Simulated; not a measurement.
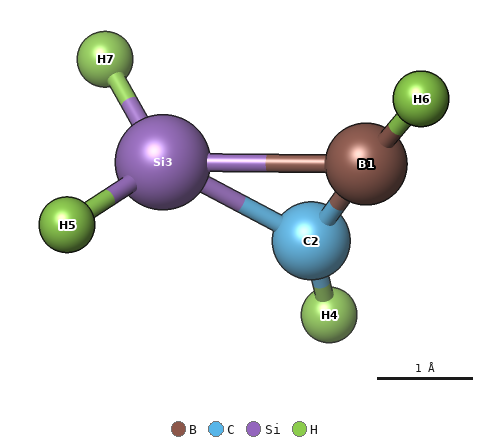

The structure (ball-and-stick view, seen at a tilt; atoms are numbered from 1 in the order of the input).

## Run report: CH4BSi, single-point calculation

The run: single-point calculation of CH4BSi, multiplicity 2. Method and program: UKS wB97M-V/def2-TZVPP.

The geometry is a randomly displaced structure. Figures and captions count atoms from 1; the log counts them from 0 in places.

## Log
```
Functional definition: wB97M-V
  name "wB97M-V"
  cite "Mardirossian & Head-Gordon, J. Chem. Phys. 144, 214110 (2016) doi:10.1063/1.4952647"
  cite "Becke, J. Chem. Phys. 107, 8554 (1997) doi:10.1063/1.475007"
  cite "Vydrov & Van Voorhis, J. Chem. Phys. 133, 244103 (2010) doi:10.1063/1.3521275"
  # Of w^i u^j: cxij and so on, Table III.
  parameter omega = 0.3/bohr
  parameter cx = 0.15
  parameter cx01 = 1.007
  parameter cx10 = 0.259
  parameter css00 = 0.443
  parameter css04 = -1.437
  parameter css10 = -4.535
  parameter css20 = -3.390
  parameter css43 = 4.278
  parameter cos00 = 1.000
  parameter cos10 = 1.358
  parameter cos20 = 2.924
  parameter cos21 = -8.812
  parameter cos60 = -1.390
  parameter cos61 = 9.142
  parameter b = 6.0
  parameter c = 0.01
  gx(w, u) = 1 - cx + cx01*u + cx10*w
  gss(w, u) = css00 + css04*u^4 + css10*w + css20*w^2 + css43*w^4*u^3
  gos(w, u) = cos00 + cos10*w + (cos20 + cos21*u)*w^2 + (cos60 + cos61*u)*w^6
  exchange = spin_sum(e_x_unif_sr(omega)*gx(b97_w, b97_u_x)) + cx*exact_x_sr(omega) + exact_x_lr(omega)
  correlation = spin_sum(e_c_pw_mod_same_spin*gss(b97_w, b97_u_same))
      + integral(e_c_pw_mod_opposite_spin*gos(b97_w_opposite, b97_u_opposite)) + vv10(b, c)
876 factors; their error is unknown
221 factors; integrals over basis functions are off by at most 9.5e-6 eV
mean field evaluation 1: about -9647.0486 eV, gradient 3.3e1 eV
mean field evaluation 2: about -9647.4102 eV, gradient 3.1e1 eV
mean field evaluation 4: about -9652.2427 eV, gradient 1.3e0 eV
mean field evaluation 8: about -9652.2621 eV, gradient 4.0e-2 eV
mean field evaluation 16: about -9652.2623 eV, gradient 5.2e-4 eV
mean field -9652.26229332 eV, -354.7140967412 hartree, gradient 8.4e-5 eV, S^2 0.752584; 0 other end points of the search recorded, 0 dependent functions left out
the calculation of the forces begins
reference -9652.26234323 eV, -354.7140985751 hartree; 15, 14 occupied and 145, 146 virtual orbitals, 876 factors
Total energy: -9652.26234323 eV, -354.7140985751 hartree
Atom 0 at    -0.666972    -0.307290     1.080636 Å, force     0.037824    -0.015350     0.189371 eV/Å
Atom 1 at    -0.560903    -0.836994    -0.183433 Å, force     0.038042     0.124452     0.054892 eV/Å
Atom 2 at     0.586437     0.550905    -0.500636 Å, force     0.481805    -0.341634     0.043885 eV/Å
Atom 3 at    -0.902827    -1.625437    -0.837754 Å, force     0.056129     0.095076    -0.000281 eV/Å
Atom 4 at     0.191686     1.723205    -1.283214 Å, force    -0.055994     0.123622    -0.089277 eV/Å
Atom 5 at    -0.779728     0.058985     2.196037 Å, force    -0.028243    -0.047531    -0.206365 eV/Å
Atom 6 at     2.077784     0.358897    -0.516196 Å, force    -0.529563     0.061364     0.007776 eV/Å
Dipole moment:     0.047845     0.055314    -0.056264 e Å
```

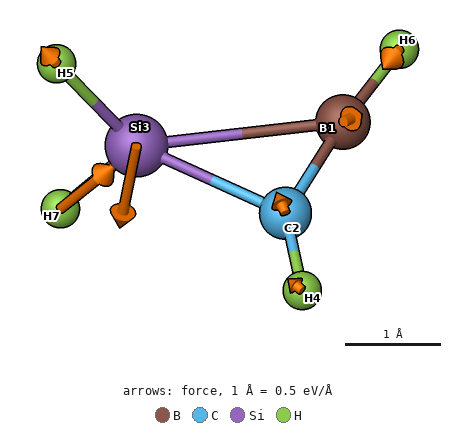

Forces on the atoms as orange arrows (ball-and-stick view, seen at a tilt; atoms are numbered from 1 in the order of the input). The largest act on Si3 (0.59 eV/Å); H7 (0.53 eV/Å); H6 (0.21 eV/Å); B1 (0.19 eV/Å). The geometry is not a stationary point of this energy.

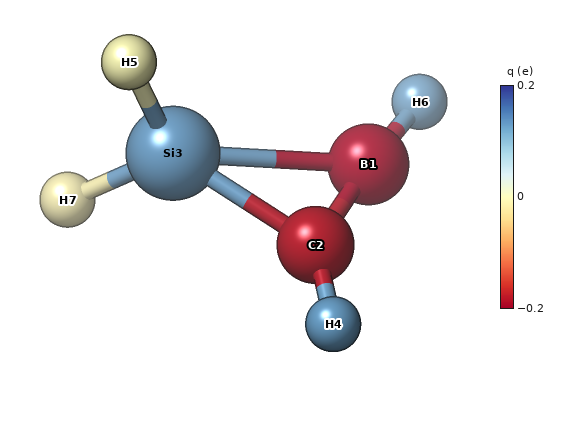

Mulliken charges, as the colour of each atom (ball-and-stick view, seen at a tilt; atoms are numbered from 1 in the order of the input). By element: B −0.19, C −0.18, Si +0.13 and H −0.01 to +0.13 e.

The run was set up as follows.

## The input
```yaml
crystal:
  periodic: [false, false, false]
  atoms:
    - {symbol: B, position_ang: [-0.666972, -0.307290, 1.080636]}
    - {symbol: C, position_ang: [-0.560903, -0.836994, -0.183433]}
    - {symbol: Si, position_ang: [0.586437, 0.550905, -0.500636]}
    - {symbol: H, position_ang: [-0.902827, -1.625437, -0.837754]}
    - {symbol: H, position_ang: [0.191686, 1.723205, -1.283214]}
    - {symbol: H, position_ang: [-0.779728, 0.058985, 2.196037]}
    - {symbol: H, position_ang: [2.077784, 0.358897, -0.516196]}
basis:
  gaussian: {orbitals: def2-TZVPP}
magnetization: {spin_polarized: true, initial_magnetization: 1}
hamiltonian: {xc: {name: wB97M-V}}
output: {forces: true}
```

Run as:
```bash
dft run in.yaml --threads 2 --pin off --events-out ev --progress --plain --max-ram 4352MiB
```

## Summary

| quantity | value |
| --- | --- |
| outcome | converged |
| total energy | −9652.2623 eV |
| ⟨S²⟩ | 0.753 |
| SCF solution under orbital rotations | stable |
| largest force (length of the vector) | 0.592 eV/Å |
| dipole moment | 0.44 D |
| hardware | 2 threads of Arm Neoverse N1, 77 GiB of memory available, shared host |
| wall time | 21 s (CPU time 41 s) |
| peak memory | 0.48 GiB |
